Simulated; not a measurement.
**C7H12O: a spread of methods and bases**

How do the results and run time of C7H12O respond when the settings are drawn wide?

Program: an electronic-structure code, Gaussian basis. Level of theory: the settings change from run to run. These are calculated values, not measurements.

## Step 1: The geometry

The geometry comes from an earlier relaxation with PBE0-D4 in a triple-zeta def2 set; it is a stationary point, not always the lowest conformer.

SMILES `COC1=CCCCC1`, 20 atoms, charge 0, spin multiplicity 1.

Atoms are counted from 1 here; the program's logs count them from 0.

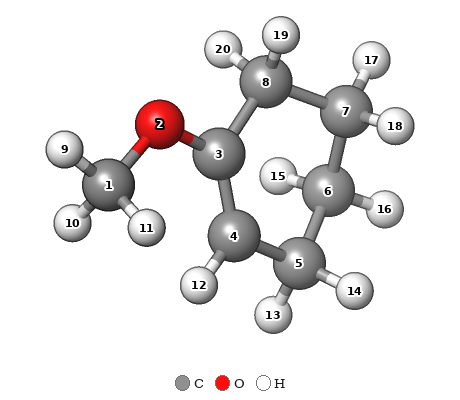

The geometry (carbon grey, oxygen red, hydrogen white); atoms are numbered from 1 in the order of the file.

## Step 2: wB97X/pcseg-2

in.yaml

```yaml
crystal:
  periodic: [false, false, false]
  atoms:
    - {symbol: C, position_ang: [-1.348265, -1.318160, 2.348914]}
    - {symbol: O, position_ang: [-0.362592, -0.359184, 2.066381]}
    - {symbol: C, position_ang: [-0.089932, -0.112456, 0.760644]}
    - {symbol: C, position_ang: [-0.656513, -0.725893, -0.280829]}
    - {symbol: C, position_ang: [-0.327814, -0.371944, -1.700280]}
    - {symbol: C, position_ang: [0.416374, 0.950500, -1.810288]}
    - {symbol: C, position_ang: [1.523593, 1.026931, -0.772500]}
    - {symbol: C, position_ang: [0.944701, 0.958329, 0.632055]}
    - {symbol: H, position_ang: [-1.440426, -1.357578, 3.433388]}
    - {symbol: H, position_ang: [-2.312789, -1.038592, 1.909838]}
    - {symbol: H, position_ang: [-1.062398, -2.307164, 1.972955]}
    - {symbol: H, position_ang: [-1.384867, -1.512378, -0.123202]}
    - {symbol: H, position_ang: [-1.250432, -0.329121, -2.289259]}
    - {symbol: H, position_ang: [0.273196, -1.172141, -2.154376]}
    - {symbol: H, position_ang: [-0.285683, 1.776294, -1.645744]}
    - {symbol: H, position_ang: [0.820813, 1.073420, -2.818797]}
    - {symbol: H, position_ang: [2.107931, 1.943350, -0.890250]}
    - {symbol: H, position_ang: [2.214545, 0.189328, -0.921711]}
    - {symbol: H, position_ang: [1.728029, 0.768297, 1.372029]}
    - {symbol: H, position_ang: [0.492517, 1.918168, 0.911041]}
basis:
  gaussian: {orbitals: pcseg-2}
hamiltonian: {xc: {name: wB97X}}
output: {forces: true}
```

Command:

```bash
dft run in.yaml --threads 2 --pin off --events-out ev --progress --plain --max-ram 22528MiB --backend cuda --devices 0, --max-vram 18GiB
```

Log (excerpt; [...] marks lines left out):

```text
Functional definition: wB97X
  name "wB97X"
  cite "Chai & Head-Gordon, J. Chem. Phys. 128, 084106 (2008) doi:10.1063/1.2834918"
  cite "Becke, J. Chem. Phys. 107, 8554 (1997) doi:10.1063/1.475007"
[...]
  # The coefficients of nought are those of the uniform gas.
[...]
      + exact_x_lr(omega)
[...]
      + integral(e_c_pw_opposite_spin*poly(b97_u_opposite, 1, cos1, cos2, cos3, cos4))
1898 factors; their error is unknown
555 factors; integrals over basis functions are off by at most 6.6e-6 eV
[...]
mean field -9502.63054728 eV, -349.2152314981 hartree, gradient 4.5e-5 eV, S^2 0.000000; 0 other end points of the search recorded, 0 dependent functions left out
[...]
reference -9502.63049516 eV, -349.2152295830 hartree; 31, 31 occupied and 377, 377 virtual orbitals, 1898 factors
Total energy: -9502.63049516 eV, -349.2152295830 hartree
Atom 0 at    -1.348265    -1.318160     2.348914 Å, force    -0.131175    -0.126158     0.107132 eV/Å
Atom 1 at    -0.362592    -0.359184     2.066381 Å, force     0.007261     0.010424     0.075047 eV/Å
Atom 2 at    -0.089932    -0.112456     0.760644 Å, force    -0.120570    -0.137170    -0.214134 eV/Å
Atom 3 at    -0.656513    -0.725893    -0.280829 Å, force    -0.034932    -0.025795     0.286969 eV/Å
Atom 4 at    -0.327814    -0.371944    -1.700280 Å, force    -0.040486    -0.120492    -0.273477 eV/Å
Atom 5 at     0.416374     0.950500    -1.810288 Å, force    -0.035211     0.141746    -0.146835 eV/Å
Atom 6 at     1.523593     1.026931    -0.772500 Å, force     0.199832     0.035718    -0.041492 eV/Å
Atom 7 at     0.944701     0.958329     0.632055 Å, force     0.128095     0.184641     0.163333 eV/Å
Atom 8 at    -1.440426    -1.357578     3.433388 Å, force    -0.001657    -0.004977    -0.079562 eV/Å
Atom 9 at    -2.312789    -1.038592     1.909838 Å, force     0.071587    -0.010459     0.032478 eV/Å
Atom 10 at    -1.062398    -2.307164     1.972955 Å, force    -0.010302     0.073976     0.026101 eV/Å
Atom 11 at    -1.384867    -1.512378    -0.123202 Å, force     0.040880     0.043581    -0.018760 eV/Å
Atom 12 at    -1.250432    -0.329121    -2.289259 Å, force     0.071776     0.001236     0.051431 eV/Å
Atom 13 at     0.273196    -1.172141    -2.154376 Å, force    -0.042734     0.071686     0.050182 eV/Å
Atom 14 at    -0.285683     1.776294    -1.645744 Å, force     0.044635    -0.046624    -0.009918 eV/Å
Atom 15 at     0.820813     1.073420    -2.818797 Å, force    -0.027604    -0.007428     0.068990 eV/Å
Atom 16 at     2.107931     1.943350    -0.890250 Å, force    -0.039764    -0.061861     0.006538 eV/Å
Atom 17 at     2.214545     0.189328    -0.921711 Å, force    -0.042575     0.050532     0.006005 eV/Å
Atom 18 at     1.728029     0.768297     1.372029 Å, force    -0.060802     0.009590    -0.059369 eV/Å
Atom 19 at     0.492517     1.918168     0.911041 Å, force     0.023744    -0.082169    -0.030659 eV/Å
Dipole moment:    -0.087321    -0.080628    -0.058814 e Å
```

It took 7 s on 1 × H100 (card shared with other runs) with 2 threads of AMD EPYC 7R13, shared host.

Largest force 0.302 eV/Å, dipole 0.64 D.

## Step 3: BHLYP/ANO-RCC-VTZP

Set apart from the defaults: charge -1, multiplicity 2, atoms shaken by 0.15 Å.

in.yaml

```yaml
crystal:
  periodic: [false, false, false]
  atoms:
    - {symbol: C, position_ang: [-1.488225, -1.506830, 2.287171]}
    - {symbol: O, position_ang: [-0.219114, -0.270996, 2.242474]}
    - {symbol: C, position_ang: [-0.031944, -0.023591, 0.615641]}
    - {symbol: C, position_ang: [-0.512375, -0.763376, -0.458567]}
    - {symbol: C, position_ang: [-0.331490, -0.149195, -1.964969]}
    - {symbol: C, position_ang: [0.601445, 0.733425, -2.034897]}
    - {symbol: C, position_ang: [1.438685, 1.126437, -0.503355]}
    - {symbol: C, position_ang: [0.843459, 1.080254, 0.396408]}
    - {symbol: H, position_ang: [-1.375182, -1.474776, 3.733266]}
    - {symbol: H, position_ang: [-2.267512, -0.863491, 1.838258]}
    - {symbol: H, position_ang: [-1.150309, -2.085511, 1.809045]}
    - {symbol: H, position_ang: [-1.534544, -1.308485, 0.005922]}
    - {symbol: H, position_ang: [-1.426156, -0.204474, -2.369015]}
    - {symbol: H, position_ang: [0.209993, -1.150507, -2.253764]}
    - {symbol: H, position_ang: [-0.189640, 2.052801, -1.809922]}
    - {symbol: H, position_ang: [0.746255, 0.889172, -2.834900]}
    - {symbol: H, position_ang: [2.050068, 1.921243, -0.953301]}
    - {symbol: H, position_ang: [2.200147, 0.194032, -0.875332]}
    - {symbol: H, position_ang: [1.841513, 0.739639, 1.378101]}
    - {symbol: H, position_ang: [0.511422, 2.063967, 0.645650]}
basis:
  gaussian: {orbitals: ANO-RCC-VTZP}
total_charge: -1
magnetization: {spin_polarized: true, initial_magnetization: 1}
hamiltonian: {xc: {name: BHLYP}}
```

Same command.

Log:

```text
Functional definition: BHLYP
  name "BHLYP"
  cite "Becke, J. Chem. Phys. 98, 1372 (1993) doi:10.1063/1.464304"
  cite "Becke, Phys. Rev. A 38, 3098 (1988) doi:10.1103/PhysRevA.38.3098"
  cite "Lee, Yang & Parr, Phys. Rev. B 37, 785 (1988) doi:10.1103/PhysRevB.37.785"
  parameter a = 0.5
  exchange = (1 - a)*b88_x + a*exact_x
  correlation = lyp_c
2732 factors; their error is unknown
mean field evaluation 1: about -9469.4361 eV, gradient 4.9e1 eV
mean field evaluation 2: about -9461.0636 eV, gradient 6.2e1 eV
mean field evaluation 4: about -9480.9502 eV, gradient 5.6e0 eV
mean field evaluation 8: about -9481.1579 eV, gradient 3.5e-1 eV
mean field evaluation 16: about -9481.1667 eV, gradient 5.9e-2 eV
mean field evaluation 32: about -9481.1679 eV, gradient 8.3e-4 eV
mean field evaluation 64: about -9480.7536 eV, gradient 4.5e0 eV
mean field -9481.16794059 eV, -348.4264952501 hartree, gradient 8.1e-6 eV, S^2 0.758971; 8 other end points of the search recorded, 0 dependent functions left out
reference -9481.16818216 eV, -348.4265041279 hartree; 32, 31 occupied and 376, 377 virtual orbitals, 2732 factors
Total energy: -9481.16818216 eV, -348.4265041279 hartree
Relativity: scalar
```

Run time: 39 s. Hardware: 1 × H100 (card shared with other runs) with 2 threads of AMD EPYC 7R13, shared host; peak host memory 1.4 GiB.

⟨S²⟩ 0.759.

## Step 4: HF/cc-pVTZ-DK

This run has the search for lower states set to full.

in.yaml

```yaml
crystal:
  periodic: [false, false, false]
  atoms:
    - {symbol: C, position_ang: [-1.348265, -1.318160, 2.348914]}
    - {symbol: O, position_ang: [-0.362592, -0.359184, 2.066381]}
    - {symbol: C, position_ang: [-0.089932, -0.112456, 0.760644]}
    - {symbol: C, position_ang: [-0.656513, -0.725893, -0.280829]}
    - {symbol: C, position_ang: [-0.327814, -0.371944, -1.700280]}
    - {symbol: C, position_ang: [0.416374, 0.950500, -1.810288]}
    - {symbol: C, position_ang: [1.523593, 1.026931, -0.772500]}
    - {symbol: C, position_ang: [0.944701, 0.958329, 0.632055]}
    - {symbol: H, position_ang: [-1.440426, -1.357578, 3.433388]}
    - {symbol: H, position_ang: [-2.312789, -1.038592, 1.909838]}
    - {symbol: H, position_ang: [-1.062398, -2.307164, 1.972955]}
    - {symbol: H, position_ang: [-1.384867, -1.512378, -0.123202]}
    - {symbol: H, position_ang: [-1.250432, -0.329121, -2.289259]}
    - {symbol: H, position_ang: [0.273196, -1.172141, -2.154376]}
    - {symbol: H, position_ang: [-0.285683, 1.776294, -1.645744]}
    - {symbol: H, position_ang: [0.820813, 1.073420, -2.818797]}
    - {symbol: H, position_ang: [2.107931, 1.943350, -0.890250]}
    - {symbol: H, position_ang: [2.214545, 0.189328, -0.921711]}
    - {symbol: H, position_ang: [1.728029, 0.768297, 1.372029]}
    - {symbol: H, position_ang: [0.492517, 1.918168, 0.911041]}
basis:
  gaussian: {orbitals: cc-pVTZ-DK}
hamiltonian: {xc: {name: HF}}
scf: {lower_state_search: full}
output: {forces: true}
```

Launched as before.

Log (excerpt; [...] marks lines left out):

```text
Functional definition: HF
  name "HF"
  cite "Fock, Z. Phys. 61, 126 (1930) doi:10.1007/BF01340294"
  parent pbe
[...]
2455 factors; their error is unknown
[...]
mean field -9447.23769019 eV, -347.1795815470 hartree, gradient 1.1e-5 eV, S^2 0.000000; 0 other end points of the search recorded, 0 dependent functions left out
[...]
reference -9447.23769019 eV, -347.1795815470 hartree; 31, 31 occupied and 377, 377 virtual orbitals, 2455 factors
Total energy: -9447.23769019 eV, -347.1795815470 hartree
Relativity: scalar
Atom 0 at    -1.348265    -1.318160     2.348914 Å, force    -0.044147    -0.033602     0.169996 eV/Å
Atom 1 at    -0.362592    -0.359184     2.066381 Å, force    -0.331909    -0.328946    -0.479521 eV/Å
Atom 2 at    -0.089932    -0.112456     0.760644 Å, force    -0.497664    -0.527252    -0.200041 eV/Å
[...]
Atom 10 at    -1.062398    -2.307164     1.972955 Å, force    -0.084174     0.387295     0.178998 eV/Å
Atom 11 at    -1.384867    -1.512378    -0.123202 Å, force     0.304348     0.329849    -0.106041 eV/Å
Atom 12 at    -1.250432    -0.329121    -2.289259 Å, force     0.276843    -0.003960     0.189118 eV/Å
Atom 13 at     0.273196    -1.172141    -2.154376 Å, force    -0.186872     0.249126     0.146519 eV/Å
Atom 14 at    -0.285683     1.776294    -1.645744 Å, force     0.208959    -0.236127    -0.068929 eV/Å
Atom 15 at     0.820813     1.073420    -2.818797 Å, force    -0.120721    -0.035838     0.295043 eV/Å
Atom 16 at     2.107931     1.943350    -0.890250 Å, force    -0.172686    -0.268679     0.034584 eV/Å
Atom 17 at     2.214545     0.189328    -0.921711 Å, force    -0.189975     0.260973     0.044495 eV/Å
Atom 18 at     1.728029     0.768297     1.372029 Å, force    -0.252627     0.053672    -0.249412 eV/Å
Atom 19 at     0.492517     1.918168     0.911041 Å, force     0.126957    -0.310081    -0.084589 eV/Å
Dipole moment:    -0.093296    -0.085996    -0.063787 e Å
```

Run time: 4.5 s. Hardware: 1 × H100 (card shared with other runs) with 2 threads of AMD EPYC 7R13, shared host.

Largest force 0.910 eV/Å, dipole 0.68 D.

## Step 5: PBE0/pcseg-2

This run has atoms shaken by 0.03 Å, density fitting with def2-universal-jkfit, D4 dispersion.

in.yaml

```yaml
crystal:
  periodic: [false, false, false]
  atoms:
    - {symbol: C, position_ang: [-1.342392, -1.349083, 2.350478]}
    - {symbol: O, position_ang: [-0.353648, -0.321141, 2.078995]}
    - {symbol: C, position_ang: [-0.123249, -0.110716, 0.807507]}
    - {symbol: C, position_ang: [-0.663780, -0.720929, -0.297127]}
    - {symbol: C, position_ang: [-0.355024, -0.397457, -1.659581]}
    - {symbol: C, position_ang: [0.383273, 0.973719, -1.810249]}
    - {symbol: C, position_ang: [1.511510, 1.031797, -0.771437]}
    - {symbol: C, position_ang: [0.964110, 0.943355, 0.642484]}
    - {symbol: H, position_ang: [-1.430058, -1.364316, 3.451314]}
    - {symbol: H, position_ang: [-2.331370, -0.989545, 1.946690]}
    - {symbol: H, position_ang: [-1.079433, -2.302648, 1.938828]}
    - {symbol: H, position_ang: [-1.379683, -1.526315, -0.074215]}
    - {symbol: H, position_ang: [-1.291349, -0.328698, -2.313926]}
    - {symbol: H, position_ang: [0.236184, -1.182298, -2.135315]}
    - {symbol: H, position_ang: [-0.263465, 1.748321, -1.643875]}
    - {symbol: H, position_ang: [0.813452, 1.067246, -2.828174]}
    - {symbol: H, position_ang: [2.071052, 1.982420, -0.886721]}
    - {symbol: H, position_ang: [2.174434, 0.160086, -0.937599]}
    - {symbol: H, position_ang: [1.740071, 0.754297, 1.357026]}
    - {symbol: H, position_ang: [0.513187, 1.902452, 0.934111]}
basis:
  gaussian: {orbitals: pcseg-2, fitting: {mean_field: def2-universal-jkfit}}
hamiltonian: {xc: {name: PBE0}, dispersion: d4}
```

Same command.

Log:

```text
Functional definition: PBE0
  name "PBE0"
  cite "Adamo & Barone, J. Chem. Phys. 110, 6158 (1999) doi:10.1063/1.478522"
  cite "Perdew, Burke & Ernzerhof, Phys. Rev. Lett. 77, 3865 (1996) doi:10.1103/PhysRevLett.77.3865"
  parent pbe
  parameter a = 0.25
  parameter kappa = 0.804
  parameter beta = 0.06672455060314922
  exchange = (1 - a)*pbe_x(kappa = kappa, mu = beta*pi^2/3) + a*exact_x
  correlation = pbe_c(beta = beta)
818 factors; integrals over basis functions are off by at most 1.1e0 eV
mean field evaluation 1: about -9478.1397 eV, gradient 8.0e1 eV
mean field evaluation 2: about -9468.3716 eV, gradient 1.0e2 eV
mean field evaluation 4: about -9493.1354 eV, gradient 7.0e0 eV
mean field evaluation 8: about -9493.2374 eV, gradient 2.0e-1 eV
mean field evaluation 16: about -9493.2374 eV, gradient 7.1e-5 eV
mean field -9493.23744141 eV, -348.8700412242 hartree, gradient 7.1e-5 eV, S^2 0.000000; 0 other end points of the search recorded, 0 dependent functions left out
reference -9493.23749037 eV, -348.8700430236 hartree; 31, 31 occupied and 377, 377 virtual orbitals, 818 factors
Total energy: -9493.64517841 eV, -348.8850252829 hartree
```

Wall time 3.1 s (1 × H100 (card shared with other runs) with 2 threads of AMD EPYC 7R13, shared host).

## Step 6: B3LYP5/def2-TZVPD

Options: charge +1, multiplicity 2.

in.yaml

```yaml
crystal:
  periodic: [false, false, false]
  atoms:
    - {symbol: C, position_ang: [-1.348265, -1.318160, 2.348914]}
    - {symbol: O, position_ang: [-0.362592, -0.359184, 2.066381]}
    - {symbol: C, position_ang: [-0.089932, -0.112456, 0.760644]}
    - {symbol: C, position_ang: [-0.656513, -0.725893, -0.280829]}
    - {symbol: C, position_ang: [-0.327814, -0.371944, -1.700280]}
    - {symbol: C, position_ang: [0.416374, 0.950500, -1.810288]}
    - {symbol: C, position_ang: [1.523593, 1.026931, -0.772500]}
    - {symbol: C, position_ang: [0.944701, 0.958329, 0.632055]}
    - {symbol: H, position_ang: [-1.440426, -1.357578, 3.433388]}
    - {symbol: H, position_ang: [-2.312789, -1.038592, 1.909838]}
    - {symbol: H, position_ang: [-1.062398, -2.307164, 1.972955]}
    - {symbol: H, position_ang: [-1.384867, -1.512378, -0.123202]}
    - {symbol: H, position_ang: [-1.250432, -0.329121, -2.289259]}
    - {symbol: H, position_ang: [0.273196, -1.172141, -2.154376]}
    - {symbol: H, position_ang: [-0.285683, 1.776294, -1.645744]}
    - {symbol: H, position_ang: [0.820813, 1.073420, -2.818797]}
    - {symbol: H, position_ang: [2.107931, 1.943350, -0.890250]}
    - {symbol: H, position_ang: [2.214545, 0.189328, -0.921711]}
    - {symbol: H, position_ang: [1.728029, 0.768297, 1.372029]}
    - {symbol: H, position_ang: [0.492517, 1.918168, 0.911041]}
basis:
  gaussian: {orbitals: def2-TZVPD}
total_charge: 1
magnetization: {spin_polarized: true, initial_magnetization: 1}
hamiltonian: {xc: {name: B3LYP5}}
output: {forces: true}
```

The command is unchanged.

Log (excerpt; [...] marks lines left out):

```text
Functional definition: B3LYP5
  name "B3LYP5"
  cite "Stephens, Devlin, Chabalowski & Frisch, J. Phys. Chem. 98, 11623 (1994) doi:10.1021/j100096a001"
  cite "Becke, Phys. Rev. A 38, 3098 (1988) doi:10.1103/PhysRevA.38.3098"
  cite "Lee, Yang & Parr, Phys. Rev. B 37, 785 (1988) doi:10.1103/PhysRevB.37.785"
  cite "Vosko, Wilk & Nusair, Can. J. Phys. 58, 1200 (1980) doi:10.1139/p80-159"
[...]
2014 factors; their error is unknown
[...]
mean field -9491.11369219 eV, -348.7919948800 hartree, gradient 7.4e-5 eV, S^2 0.754881; 0 other end points of the search recorded, 0 dependent functions left out
[...]
reference -9491.11401556 eV, -348.7920067637 hartree; 31, 30 occupied and 376, 377 virtual orbitals, 2014 factors
Total energy: -9491.11401556 eV, -348.7920067637 hartree
Atom 0 at    -1.348265    -1.318160     2.348914 Å, force    -1.209536    -1.149883     0.738691 eV/Å
[...]
Atom 10 at    -1.062398    -2.307164     1.972955 Å, force     0.062636     0.134833     0.135014 eV/Å
Atom 11 at    -1.384867    -1.512378    -0.123202 Å, force     0.016510    -0.035753    -0.027771 eV/Å
Atom 12 at    -1.250432    -0.329121    -2.289259 Å, force    -0.099255    -0.323917     0.056966 eV/Å
Atom 13 at     0.273196    -1.172141    -2.154376 Å, force    -0.069565    -0.269728     0.106330 eV/Å
Atom 14 at    -0.285683     1.776294    -1.645744 Å, force     0.005093    -0.033409    -0.106014 eV/Å
Atom 15 at     0.820813     1.073420    -2.818797 Å, force    -0.084430    -0.051764     0.094519 eV/Å
Atom 16 at     2.107931     1.943350    -0.890250 Å, force    -0.060537    -0.100293     0.051423 eV/Å
Atom 17 at     2.214545     0.189328    -0.921711 Å, force     0.047819     0.080912     0.016344 eV/Å
Atom 18 at     1.728029     0.768297     1.372029 Å, force    -0.119419     0.038138     0.085139 eV/Å
Atom 19 at     0.492517     1.918168     0.911041 Å, force    -0.119107    -0.037526     0.041371 eV/Å
Dipole moment:    -0.354373    -0.367072     0.015778 e Å
```

Run time: 7.5 s. Hardware: 1 × H100 (card shared with other runs) with 2 threads of AMD EPYC 7R13, shared host.

Largest force 5.417 eV/Å, ⟨S²⟩ 0.755.

## Step 7: PBE0/cc-pVTZ-DK

Set apart from the defaults: unrestricted orbitals, a point charge of 2.00 e beside it, D3(BJ) dispersion, relativity set to none.

in.yaml: that of step 6 with these lines changed.

```diff
@@ -24,6 +24,4 @@
 basis:
-  gaussian: {orbitals: def2-TZVPD}
-total_charge: 1
-magnetization: {spin_polarized: true, initial_magnetization: 1}
-hamiltonian: {xc: {name: B3LYP5}}
-output: {forces: true}
+  gaussian: {orbitals: cc-pVTZ-DK, point_charges: [{charge: 2.00, position_ang: [6.483, 0.189, -0.642]}]}
+magnetization: {spin_polarized: true, initial_magnetization: 0}
+hamiltonian: {xc: {name: PBE0}, dispersion: d3bj, pseudopotentials: {relativity: none}}
```

The command is unchanged.

Log (excerpt; [...] marks lines left out):

```text
Functional definition: PBE0
  name "PBE0"
  cite "Adamo & Barone, J. Chem. Phys. 110, 6158 (1999) doi:10.1063/1.478522"
  cite "Perdew, Burke & Ernzerhof, Phys. Rev. Lett. 77, 3865 (1996) doi:10.1103/PhysRevLett.77.3865"
  parent pbe
[...]
2105 factors; their error is unknown
[...]
mean field -9493.61443665 eV, -348.8838955440 hartree, gradient 2.7e-5 eV, S^2 0.000000; 0 other end points of the search recorded, 0 dependent functions left out
reference -9493.61447393 eV, -348.8838969141 hartree; 31, 31 occupied and 377, 377 virtual orbitals, 2105 factors
WARN: the results are in doubt because the basis set is contracted for relativity, which is off
Total energy: -9494.04039197 eV, -348.8995491131 hartree
In doubt: the basis set is contracted for relativity, which is off
```

Run time: 4.5 s. Hardware: 1 × H100 (card shared with other runs) with 2 threads of AMD EPYC 7R13, shared host.

⟨S²⟩ 0.000. The log holds a warning on this run.

[end of part 1 of 2]
